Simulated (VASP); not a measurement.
# SiC (F-43m) under biaxial strain in the (001) plane, part 2 of 2

Strain engineering needs slopes: what does biaxial strain in the (001) plane do to the lattice and the band edges of SiC?

VASP 6.6.1, plane waves and PAW; the level of theory is named at each step.

So far. Step 5 (Band edges, r2SCAN): The run ends at a pressure of 5.62 GPa.

## Step 6: All members

LASPH is off in runs at LDA and on in runs at TB-mBJ and r2SCAN.

Runs beyond LDA use the data sets made with LDA; this shifts their levels slightly, and their total energies have another zero (at TB-mBJ, which has no energy functional, they mean nothing).

The other members went through these steps as far as the tables show, with the same cutoff and, step by step, the same mesh; 38 runs are not shown. The session took 0.54 core hours (wall time by ranks) on a shared machine.

| in-plane strain (%) | strain along the normal (%) | in-plane stress, tension positive (GPa) | energy above the unstrained row (meV/atom) | gap on the mesh, LDA (eV) |
| --- | --- | --- | --- | --- |
| -2.000 | 1.378 | -9.538 | 12.105 | 1.081 |
| -1.500 | 1.041 | -7.031 | 6.807 | 1.133 |
| -1.000 | 0.699 | -4.608 | 3.051 | 1.185 |
| -0.500 | 0.352 | -2.269 | 0.798 | 1.237 |
| 0 | 0.000 | -0.009 | 0.000 | 1.289 |
| 0.500 | -0.354 | 2.180 | 0.616 | 1.204 |
| 1.000 | -0.715 | 4.291 | 2.597 | 1.121 |
| 1.500 | -1.078 | 6.336 | 5.896 | 1.040 |
| 2.000 | -1.447 | 8.310 | 10.489 | 0.960 |

Slopes at zero strain, from cubics through all rows: strain ratio -0.706, stress over strain 445 GPa. For a cubic crystal strained in (001) the ratio is −2C₁₂/C₁₁.

Band edges at TB-mBJ, counted from the valence-band top at Γ, with one row partly withheld:

| in-plane strain (%) | gap (eV) | conduction band at Γ (eV) | Δ or X valley along z (eV) | Δ or X valley along x (eV) | L valley along [111] (eV) | L valley along [-111] (eV) | second valence level below the top (eV) | third valence level below the top (eV) |
| --- | --- | --- | --- | --- | --- | --- | --- | --- |
| -2.000 | 2.119 | 7.438 | 2.442 | 2.119 | 6.370 | 6.370 | 0.000 | 0.276 |
| -1.500 | 2.173 | 7.386 | 2.415 | 2.173 | 6.394 | 6.394 | 0.000 | 0.204 |
| -1.000 | 2.227 | 7.334 | 2.388 | 2.227 | 6.399 | 6.399 | 0.000 | 0.134 |
| -0.500 | 2.281 | 7.280 | 2.361 | 2.281 | 6.385 | 6.385 | 0.000 | 0.066 |
| 0 | 2.334 | 7.226 | 2.334 | 2.334 | 6.355 | 6.355 | 0.000 | 0.000 |
| 0.500 | 2.244 | 7.107 | 2.244 | 2.323 | 6.247 | 6.247 | 0.064 | 0.064 |
| 1.000 | ? | 6.990 | ? | 2.312 | 6.129 | 6.129 | 0.127 | 0.127 |
| 1.500 | 2.068 | 6.873 | 2.068 | 2.303 | 6.002 | 6.002 | 0.188 | 0.188 |
| 2.000 | 1.983 | 6.757 | 1.983 | 2.296 | 5.870 | 5.870 | 0.247 | 0.247 |

Band edges at r2SCAN, counted from the valence-band top at Γ:

| in-plane strain (%) | gap (eV) | conduction band at Γ (eV) | Δ or X valley along z (eV) | Δ or X valley along x (eV) | L valley along [111] (eV) | L valley along [-111] (eV) | second valence level below the top (eV) | third valence level below the top (eV) |
| --- | --- | --- | --- | --- | --- | --- | --- | --- |
| -2.000 | 1.507 | 7.328 | 1.837 | 1.507 | 6.179 | 6.179 | 0.000 | 0.256 |
| -1.500 | 1.560 | 7.268 | 1.806 | 1.560 | 6.209 | 6.209 | 0.000 | 0.189 |
| -1.000 | 1.612 | 7.208 | 1.775 | 1.612 | 6.217 | 6.217 | 0.000 | 0.124 |
| -0.500 | 1.663 | 7.147 | 1.745 | 1.663 | 6.202 | 6.202 | 0.000 | 0.061 |
| 0 | 1.715 | 7.085 | 1.715 | 1.715 | 6.168 | 6.168 | 0.000 | 0.000 |
| 0.500 | 1.626 | 6.963 | 1.626 | 1.707 | 6.058 | 6.058 | 0.059 | 0.059 |
| 1.000 | 1.539 | 6.843 | 1.539 | 1.701 | 5.935 | 5.935 | 0.118 | 0.118 |
| 1.500 | 1.454 | 6.724 | 1.454 | 1.696 | 5.804 | 5.804 | 0.174 | 0.174 |
| 2.000 | 1.371 | 6.606 | 1.371 | 1.692 | 5.667 | 5.667 | 0.229 | 0.229 |

## Step 7: Fit and prediction

The quantity to fit is the splitting of the Δ or X valleys (z less x) at TB-mBJ: 0.323, 0.241, 0.160, 0.080, 0.000, -0.079, -0.235, -0.312 eV in the rows shown.

Fitting a parabola to the 8 known rows (d: strain along the axis less the strain across it, in %) gives E = 7.41e-4 d² + 0.09312 d + 4.82e-6 in eV; the residuals are 3.0e-5 eV r.m.s.

For the withheld row, d = -1.715, the fit gives -0.1575 eV.

## Step 8: The withheld row

The calculation gives -0.1575 eV, so the prediction is right to the last digit shown.

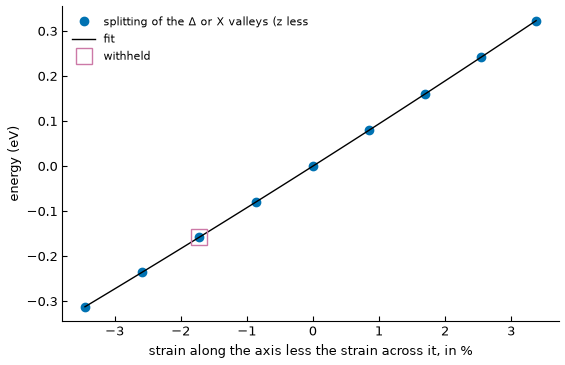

The rows, the fit and the withheld row.

The splitting is Ξu times d, with d as a fraction, so the linear term gives Ξu = 9.3 eV.

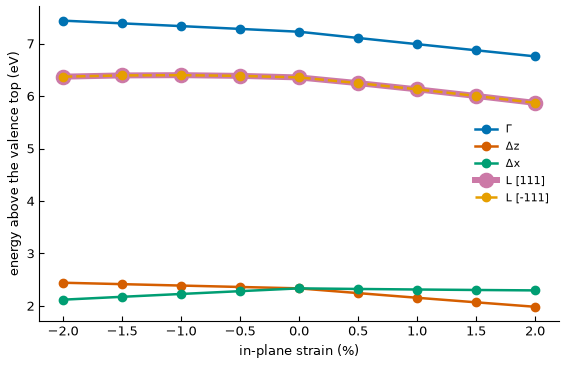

Conduction valleys at TB-mBJ.

## Step 9: Summary of results

| Property | Result |
| --- | --- |
| ratio of normal to in-plane strain | -0.706 |
| biaxial modulus | 445 GPa |
| gap of the unstrained cell, TB-mBJ | 2.33 eV |
| gap of the unstrained cell, r2SCAN | 1.72 eV |
| shear deformation potential Ξu of the Δ or X valleys | 9.3 eV |
| error of the predicted row | 0.0 meV |
| valence shear potential \|b\|, TB-mBJ | 2.55 eV |

In words: As a check, the curvature of the energy gives 445 GPa for the same modulus (energy per volume = M × strain²), 0 % from the slope of the stress. The energy also has a linear term worth 0.13 GPa that the stress column lacks, a mark of the finite basis. At TB-mBJ the lowest conduction valley is Δ or X throughout, and the gap runs between 1.98 and 2.33 eV. At r2SCAN the lowest conduction valley is Δ or X throughout, and the gap runs between 1.37 and 1.72 eV. Without spin-orbit coupling the three valence levels split by 3|b| times the difference of the strains; the rows within 1 % give |b| = 2.55 eV. Hole masses are left out throughout, since the top bands are degenerate or cross in many series; of conduction masses, those of the Γ, L and (for Si and Ge under (001) strain) Δ valleys are kept where they change by under an eighth between rows. A measured gap of unstrained SiC is 2.39 eV (arxiv:2009.14696, band gap at cryogenic temperature, temperature not given); the static gaps here belong to the lattice relaxed at LDA. TB-mBJ is a potential fitted for gaps; it has no energy functional, so its total energies and forces mean nothing, and its bands tend to come out too narrow. r2SCAN opens gaps somewhat over GGA but leaves them below measured values as a rule. Spin-orbit coupling is left out at TB-mBJ and r2SCAN, so the valence splittings there lack it. Δ or X levels are the lowest on their line, refined by a parabola unless they lie at X; the gap is read from all points sampled and can differ from the lowest valley by some meV, or by tens of meV where strain moves the valence top off Γ. Temperature, zero-point motion and excitons are left out.

Wall times in the study that this comes from, which may hold more runs than are used here (VASP, SiC, 2 atoms, cutoff 600 eV), on shared hosts:

| run | level | k-mesh | hardware | runs | wall time |
| --- | --- | --- | --- | --- | --- |
| cell relaxation | LDA | 12×12×12 | 8 MPI ranks of Intel Xeon Platinum 8488C (Sapphire Rapids) | 2 | 3 to 9.4 s each |
| relaxation of atoms | LDA | 12×12×12 | 2 MPI ranks of Intel Xeon Platinum 8488C (Sapphire Rapids) | 22 | 7 to 28 s each |
| SCF and bands | TB-mBJ | 9×9×9 | 2 MPI ranks of Intel Xeon Platinum 8488C (Sapphire Rapids) | 9 | 19 to 50 s each |
| SCF and bands | r2SCAN | 9×9×9 | 2 MPI ranks of Intel Xeon Platinum 8488C (Sapphire Rapids) | 9 | 17 to 56 s each |

[Hosts, paths, dates, database ids (printed as entryN), source tags and the programs' standing remarks are cut or masked in the printed files.]

[In band tables of VASP the shares of atoms and orbitals are scaled to a sum of 1 inside the atoms' spheres.]
